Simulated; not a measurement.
# NMR shift of metallic SnPt from a Zeeman field

Wanted: spin susceptibility and spin part of the Knight shift of SnPt, from the response to a Zeeman field.

Main program and level: unnamed code; DFT, PBE, plane-wave PAW, default files (PAW set soft_2), collinear spin, scalar-relativistic.

**1. Starting point**

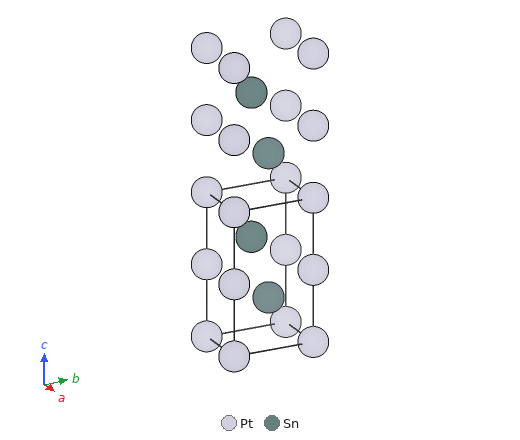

Start, viewed slightly off an axis; platinum light grey, tin teal. 1×1×2 cells are drawn. Some periodic images of atoms are drawn too.

The cell is an entry of the Crystallography Open Database; it need not be the form that is stable at ambient conditions.

**2. The crystal in a Zeeman field**

A field acting on the spins alone polarises the electrons at the Fermi level, and through exchange the cores. The spin density that this leaves at a nucleus gives the contact field (2μ₀/3) μB ρ_s, and its ratio to B is the isotropic contact shift K; the spin-dipolar anisotropy is not included. The field, 400 T, is far above laboratory fields so that the moment stands clear of numerical noise; it splits the spins by 46 meV, against a smearing of 100 meV. The net moment comes from states near the Fermi level, so the mesh must be dense.

Input file input.yaml:

```yaml
crystal:
  lattice:
    - [4.1014, 0.0, 0.0]
    - [-2.0507, 3.5519165911, 0.0]
    - [0.0, 0.0, 5.4405]
  atoms:
    - { symbol: Pt, position: [0.0, 0.0, 0.5] }
    - { symbol: Pt, position: [0.0, 0.0, 0.0] }
    - { symbol: Sn, position: [0.6666666667, 0.3333333333, 0.75] }
    - { symbol: Sn, position: [0.3333333333, 0.6666666667, 0.25] }
kpoints:
  mp_grid: { grid: [12, 12, 8] }
scf:
  lower_state_search: "off"
  occupations: { method: fermi_dirac, width: 0.1 }
  convergence: { dr2_threshold: 1.0e-10 }
hamiltonian:
  xc: pbe
output:
  efg: { contact_densities: true }
  forces: false
  dos: { de: 0.02 }
  write_density: true
  write_potential: true
  elf: true
  volumetric_format: npy
magnetization:
  spin_polarized: true
  magnetic_field: 400
```

Command:

```console
dft run input.yaml --threads 4 --pin off --max-ram 8192MiB --backend cpu --events-out ev --progress --plain --runs-dir out
```

Numbers of over 12 decimals in the logs are rounded to 6 here.

The program printed:

```text
[a pick of lines, long numbers rounded; other set-up, energy and force rows are left out]
Functional definition: PBE
Basis set: ecut = 420 eV, 1555 PW (Γ)
Symmetry: 24 space group operations
k-points: 95 of 1152
SCF iter   1: F=—  HF=-37098.267486 eV  |F-HF|=—  |Δ(HF+E_count)|=         —  Δρ=4.46e-2 (↑4.42e-2 ↓4.46e-2)  dr2=7.71e0  dr2_m=7.75e-5  M=0.033 μB ∫|m|=0.033 μB  β_m=1.00  ethr=3.10e-3  ⟨swp⟩=6.8  Hψ=29538  notcnv=0  defer=11
preconditioner: auto → Kerker (q_TF=auto, 2.633 Å⁻¹)  [metal: Δε(μ)=0.014 eV  Ē_g=15.893 eV  σ=0.100 eV  W_gap=0.03  n_scr=22 (ndim 8)  ℏωp=28.9 eV  f_vac=0.000  D(μ)=1.43/eV (n_scr^D=8)]
SCF iter   2: F=—  HF=-37097.041386 eV  |F-HF|=—  |Δ(HF+E_count)|=    1.23e0  Δρ=2.44e-2 (↑2.44e-2 ↓2.44e-2)  dr2=2.06e0  dr2_m=1.18e-6  M=0.036 μB ∫|m|=0.036 μB  β_m=1.00  ethr=3.10e-3  ⟨swp⟩=2.0  Hψ=11561  notcnv=0  defer=171
SCF iter   3: F=—  HF=-37094.966132 eV  |F-HF|=—  |Δ(HF+E_count)|=    2.08e0  Δρ=2.12e-2 (↑2.12e-2 ↓2.05e-2)  dr2=5.64e-2  dr2_m=2.85e-1  M=2.246 μB ∫|m|=2.246 μB  ethr=3.10e-3  ⟨swp⟩=2.0  Hψ=10522  notcnv=0  defer=171
SCF iter   4: F=—  HF=-37096.436934 eV  |F-HF|=—  |Δ(HF+E_count)|=         —  Δρ=1.94e-2 (↑1.85e-2 ↓1.94e-2)  dr2=6.58e-2  dr2_m=2.27e-1  M=0.313 μB ∫|m|=0.330 μB  β_m=0.30  ethr=8.81e-5  ⟨swp⟩=2.4  Hψ=12794  notcnv=0  defer=132
SCF iter   5: F=—  HF=-37096.530617 eV  |F-HF|=—  |Δ(HF+E_count)|=   9.37e-2  Δρ=1.42e-2 (↑1.37e-2 ↓1.42e-2)  dr2=4.05e-2  dr2_m=1.21e-1  M=0.243 μB ∫|m|=0.257 μB  β_m=0.30  ethr=8.81e-5  ⟨swp⟩=1.0  Hψ=7259  notcnv=0  defer=132
SCF iter   6: F=—  HF=-37096.587891 eV  |F-HF|=—  |Δ(HF+E_count)|=   5.73e-2  Δρ=9.52e-3 (↑9.52e-3 ↓9.39e-3)  dr2=2.06e-3  dr2_m=6.44e-2  M=0.190 μB ∫|m|=0.202 μB  β_m=0.30  ethr=6.32e-5  ⟨swp⟩=2.3  Hψ=9965  notcnv=0  defer=132
SCF iter   7: F=—  HF=-37096.612790 eV  |F-HF|=—  |Δ(HF+E_count)|=   2.49e-2  Δρ=6.99e-3 (↑6.99e-3 ↓6.88e-3)  dr2=1.34e-3  dr2_m=3.46e-2  M=0.152 μB ∫|m|=0.160 μB  β_m=0.30  ethr=3.22e-6  ⟨swp⟩=1.9  Hψ=10051  notcnv=0  defer=132
SCF iter   8: F=—  HF=-37096.627059 eV  |F-HF|=—  |Δ(HF+E_count)|=   1.43e-2  Δρ=5.10e-3 (↑5.04e-3 ↓5.10e-3)  dr2=1.42e-4  dr2_m=1.86e-2  M=0.123 μB ∫|m|=0.129 μB  β_m=0.30  ethr=2.09e-6  ⟨swp⟩=2.0  Hψ=13201  notcnv=0  defer=132
SCF iter   9: F=—  HF=-37096.643818 eV  |F-HF|=—  |Δ(HF+E_count)|=         —  Δρ=3.69e-4 (↑3.69e-4 ↓3.40e-4)  dr2=7.93e-5  dr2_m=6.13e-5  M=0.033 μB ∫|m|=0.033 μB  β_m=0.30  ethr=2.21e-7  ⟨swp⟩=7.6  Hψ=25448  notcnv=0  defer=36
SCF iter  10: F=—  HF=-37096.643889 eV  |F-HF|=—  |Δ(HF+E_count)|=   7.15e-5  Δρ=2.77e-4 (↑2.77e-4 ↓2.44e-4)  dr2=5.39e-5  dr2_m=3.31e-5  M=0.034 μB ∫|m|=0.034 μB  β_m=0.65  ethr=1.24e-7  ⟨swp⟩=2.3  Hψ=13432  notcnv=0  defer=36
SCF iter  11: F=—  HF=-37096.644001 eV  |F-HF|=—  |Δ(HF+E_count)|=   1.12e-4  Δρ=5.65e-5 (↑5.65e-5 ↓5.10e-5)  dr2=1.32e-5  dr2_m=2.95e-7  M=0.037 μB ∫|m|=0.037 μB  β_m=0.81  ethr=8.43e-8  ⟨swp⟩=2.0  Hψ=13014  notcnv=0  defer=36
SCF iter  12: F=—  HF=-37096.644006 eV  |F-HF|=—  |Δ(HF+E_count)|=   5.37e-6  Δρ=2.46e-5 (↑2.46e-5 ↓2.44e-5)  dr2=3.35e-6  dr2_m=4.79e-9  M=0.038 μB ∫|m|=0.038 μB  β_m=0.91  ethr=2.06e-8  ⟨swp⟩=2.0  Hψ=9003  notcnv=0  defer=36
SCF iter  13: F=—  HF=-37096.644010 eV  |F-HF|=—  |Δ(HF+E_count)|=   4.32e-6  Δρ=6.19e-6 (↑5.05e-6 ↓6.19e-6)  dr2=1.34e-7  dr2_m=3.12e-9  M=0.038 μB ∫|m|=0.038 μB  β_m=0.91  ethr=5.23e-9  ⟨swp⟩=2.1  Hψ=10036  notcnv=0  defer=36
SCF iter  14: F=—  HF=-37096.644010 eV  |F-HF|=—  |Δ(HF+E_count)|=   1.88e-8  Δρ=1.97e-6 (↑1.97e-6 ↓1.75e-6)  dr2=5.13e-9  dr2_m=1.14e-9  M=0.038 μB ∫|m|=0.038 μB  β_m=0.92  ethr=2.09e-10  ⟨swp⟩=2.0  Hψ=9877  notcnv=0  defer=36
SCF iter  15: F=—  HF=-37096.644010 eV  |F-HF|=—  |Δ(HF+E_count)|=   1.77e-9  Δρ=4.08e-7 (↑4.08e-7 ↓2.89e-7)  dr2=3.29e-10  dr2_m=4.08e-11  M=0.038 μB ∫|m|=0.038 μB  β_m=0.96  ethr=8.01e-12  ⟨swp⟩=2.0  Hψ=12923  notcnv=0  defer=36
SCF iter  16: F=-37096.644010 eV  HF=-37096.644010 eV  |F-HF|=7.28e-12  |Δ(HF+E_count)|=  1.24e-10  Δρ=8.27e-8 (↑8.27e-8 ↓7.17e-8)  dr2=1.55e-11  dr2_m=1.25e-12  M=0.038 μB ∫|m|=0.038 μB  β_m=0.98  ethr=1.00e-12  ⟨swp⟩=6.1  Hψ=20380  notcnv=0
SCF iter  17: F=-37096.644010 eV  HF=-37096.644010 eV  |F-HF|=2.18e-11  |Δ(HF+E_count)|=  1.46e-11  Δρ=1.85e-8 (↑1.85e-8 ↓1.48e-8)  dr2=1.17e-12  dr2_m=1.16e-14  M=0.038 μB ∫|m|=0.038 μB  ethr=1.00e-12  ⟨swp⟩=1.0  Hψ=15391  notcnv=0
SCF converged after 17 iterations
Magnetization: 0.0379 μB (32.0189 up, 31.9811 down)
Absolute magnetization: 0.0379 μB (∫|ρ↑−ρ↓|, with the PAW one-centre terms)
Per-site moments (μB) at R_I (Å): [(0.00791896, 1.122103125), (0.00791896, 1.122103125), (0.003654, 1.126442), (0.003654, 1.126442)]
Free energy (F): -37096.644010 eV
Fermi energy:    16.512866 eV
--- PAW observables at the nuclei: V_zz in 10²¹ V/m², potentials from the cell's mean, atoms counted from 1 ---
  atom   1  Pt V_zz =   -16.802334   η = 0.0000   by run symmetry: allowed
            electrostatic potential = -16120.799721 V   contact ρ = 12084561.171451 e/Å³   contact ρ_s (e/Å³): all electrons +0.255826, valence +0.281626
  atom   2  Pt V_zz =   -16.802334   η = 0.0000   by run symmetry: allowed
            electrostatic potential = -16120.799721 V   contact ρ = 12084561.171451 e/Å³   contact ρ_s (e/Å³): all electrons +0.255826, valence +0.281626
  atom   3  Sn V_zz =    +6.151470   η = 0.0000   by run symmetry: allowed
            electrostatic potential = -8181.439341 V   contact ρ = 1236349.282578 e/Å³   contact ρ_s (e/Å³): all electrons +0.227037, valence +0.224543
  atom   4  Sn V_zz =    +6.151470   η = 0.0000   by run symmetry: allowed
            electrostatic potential = -8181.439341 V   contact ρ = 1236349.282578 e/Å³   contact ρ_s (e/Å³): all electrons +0.227037, valence +0.224543
--- Band table (eV; the first three rows and the last of 190) ---
  k-point 0 ↑: bands = ["-82.2122", "-82.1972", "-36.7038", "-36.4374", "-36.4374", "-36.4071", "-36.4071", "-36.3912", "-5.1284", "-5.1284", "-5.0758", "-5.0758", "-5.0698", "-5.0567", "-5.0567", "-5.0523", "-5.0299", "-5.0299", "5.0297", "10.0294", "10.2469", "10.7343", "11.0656", "11.0656", "12.2517", "12.2517", "13.1946", "13.1946", "14.5080", "14.5080", "17.7212", "18.2737", "18.2737", "20.3042", "21.3147", "21.8257", "21.8257", "22.4119", "23.1875"]
  k-point 1 ↑: bands = ["-82.2116", "-82.1977", "-36.6921", "-36.4363", "-36.4363", "-36.4082", "-36.4082", "-36.4033", "-5.1255", "-5.1255", "-5.0764", "-5.0764", "-5.0690", "-5.0566", "-5.0566", "-5.0528", "-5.0324", "-5.0324", "5.1223", "9.0727", "10.8500", "11.1341", "11.1341", "11.2012", "12.3045", "12.3045", "13.1062", "13.1062", "14.3264", "14.3264", "17.4342", "18.5200", "18.5200", "20.5571", "20.7529", "21.7669", "21.7669", "22.7093", "23.2254"]
  k-point 2 ↑: bands = ["-82.2100", "-82.1994", "-36.6587", "-36.4376", "-36.4330", "-36.4330", "-36.4115", "-36.4115", "-5.1175", "-5.1175", "-5.0787", "-5.0787", "-5.0667", "-5.0561", "-5.0561", "-5.0543", "-5.0389", "-5.0389", "5.3970", "8.0863", "11.1833", "11.3348", "11.3348", "12.0821", "12.4603", "12.4603", "12.8535", "12.8535", "13.9120", "13.9120", "16.9441", "19.1245", "19.1245", "19.7126", "21.1310", "21.5697", "21.5697", "23.0685", "23.3341"]
  k-point 94 ↓: bands = ["-82.1544", "-82.1544", "-36.4973", "-36.4973", "-36.3733", "-36.3733", "-36.3727", "-36.3727", "-5.0512", "-5.0512", "-5.0376", "-5.0376", "-5.0063", "-5.0063", "-5.0038", "-5.0038", "-4.9786", "-4.9786", "8.4212", "8.4212", "11.2482", "11.2482", "11.4602", "11.4602", "12.4294", "12.4294", "13.1110", "13.1110", "13.2279", "13.2279", "15.0764", "15.0764", "15.4367", "15.4367", "22.9076", "22.9076", "24.0328", "24.0328", "24.5967"]
```

Run time: 13 s. Hardware: 4 threads of Arm Neoverse V2, shared host; peak memory 0.75 GiB.

The moment is 0.0379 μB a cell, a spin susceptibility of 13.2 × 10⁻⁶ emu per mole of atoms. With 7.769 T for 1 e/Å³:

```csv
site,nucleus,contact shift (ppm),from valence states,rest (mostly cores)
Pt,195Pt,4970,5470,-501
Sn,119Sn,4410,4360,48
```

The split depends on the files: semicore shells that they treat as valence count in the first part.

**3. Is the response linear?**

The shift is a ratio that holds only while the moment grows in step with the field, so the field is doubled.

input.yaml, as its differences from that of step 2:

```diff
@@ -21,9 +21,4 @@
   forces: false
-  dos: { de: 0.02 }
-  write_density: true
-  write_potential: true
-  elf: true
-  volumetric_format: npy
 magnetization:
   spin_polarized: true
-  magnetic_field: 400
+  magnetic_field: 800
```

The program printed:

```text
[a pick of lines, long numbers rounded; other set-up, energy and force rows are left out]
[...]
Basis set: ecut = 420 eV, 1555 PW (Γ)
[... 1 set-up line as in the run before ...]
k-points: 95 of 1152
[...]
SCF converged after 17 iterations
Magnetization: 0.0757 μB (32.0379 up, 31.9621 down)
Absolute magnetization: 0.0757 μB (∫|ρ↑−ρ↓|, with the PAW one-centre terms)
Per-site moments (μB) at R_I (Å): [(0.015835, 1.122103125), (0.015835, 1.122103125), (0.00731086, 1.126442), (0.00731086, 1.126442)]
Free energy (F): -37096.645325 eV
Fermi energy:    16.512892 eV
[...]
atom   1  Pt V_zz =   -16.817178   η = 0.0000   by run symmetry: allowed
[...]
atom   2  Pt V_zz =   -16.817178   η = 0.0000   by run symmetry: allowed
[...]
atom   3  Sn V_zz =    +6.151744   η = 0.0000   by run symmetry: allowed
[...]
atom   4  Sn V_zz =    +6.151744   η = 0.0000   by run symmetry: allowed
[...]
```

Wall time 12 s (4 threads); peak memory 0.71 GiB; 45 s of CPU time.

The moment goes from 0.0379 to 0.0757 μB, a factor of 2.00, and the shift of Pt from 4970 to 4950 ppm. The response is linear on all sites, to 3 % of the larger of shift and valence part or 3 ppm; the largest move is -17 ppm, on Pt.

**4. How settled the numbers are**

Each row names what differs in the settings from the first run, the PAW files staying the same unless named (PBE, default files (PAW set soft_2), mesh 12×12×8, fermi dirac smearing of 0.1 eV, cutoff 420 eV, 400 T). Shifts in ppm; times on 4 threads of Arm Neoverse V2, shared host.

```csv
run,time,χ_s (10⁻⁶ emu/mol),Pt,Sn
first run,13 s,13.2,4970,4410
fermi dirac 0.2 eV,12 s,13.6,4890,4900
volume × 1.040,13 s,14.5,5830,5140
```

**5. What came out**

- 195Pt contact shift: 4970 ppm
- 119Sn contact shift: 4410 ppm
- spin susceptibility: 13.2 × 10⁻⁶ emu per mole of atoms

The spin part of the Knight shift is 4970 ppm on Pt and 4410 ppm on Sn in the first run. For its size, with shifts under 60 ppm counted as 60, Sn moves most with the settings. Widening the smearing to 0.2 eV changes the shift of Sn by +11 %. No row of the table has a finer mesh on this cell, so the value may still hold a sampling error. Over the rows of this table on the first cell the shift spans 4890 to 4970 ppm on Pt and 4410 to 4900 ppm on Sn. 2 further runs of this session (failed, refused or on trial settings) are not shown. The orbital shift is left out; on d- and f-block metals such as Pt it can be large. Spin-orbit coupling is missing.

[Logs are printed without paths, hosts, clocks, repeated set-up lines and the standing remarks that a program may print on its own settings, such as how far it seeks lower states.]

[Hosts, paths, dates, database ids (printed as entryN), source tags and the programs' standing remarks are cut or masked in the printed files.]
